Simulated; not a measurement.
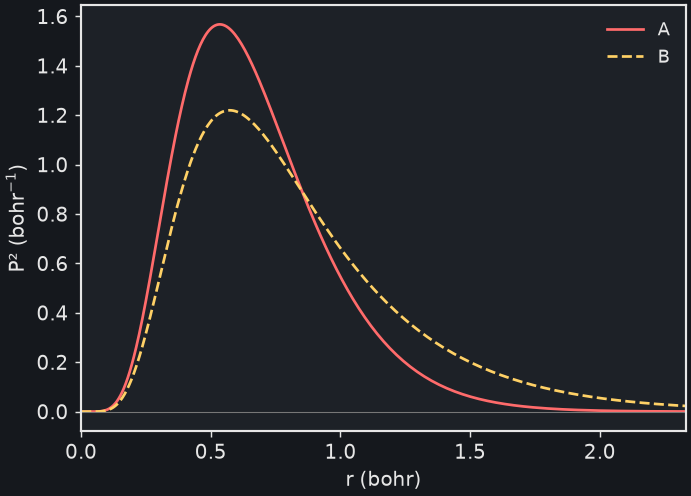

Two charge states of europium were computed: Eu²⁺ in [Xe] 4f6 6p1 (high spin); Eu¹³⁺ in [Kr] 4d9 4f4 5s1 (high spin). Level of theory: non-relativistic Kohn-Sham, PBE, spin-polarised, spherical densities, point nucleus. Computed with the in-house radial solver.

The plot shows P² of the 4f up orbital in both runs.

### Assign A and B.

A is Eu¹³⁺ in [Kr] 4d9 4f4 5s1 (high spin) (⟨r⟩ = 0.674 bohr, eigenvalue −246.5 eV); B is Eu²⁺ in [Xe] 4f6 6p1 (high spin) (⟨r⟩ = 0.833 bohr, eigenvalue −31.6 eV). Fewer electrons screen less, so the orbital shrinks.

Cost: of two timed runs behind this, the shorter took 0.19 s of wall time and the longer 0.24 s, on one thread (processor not recorded).
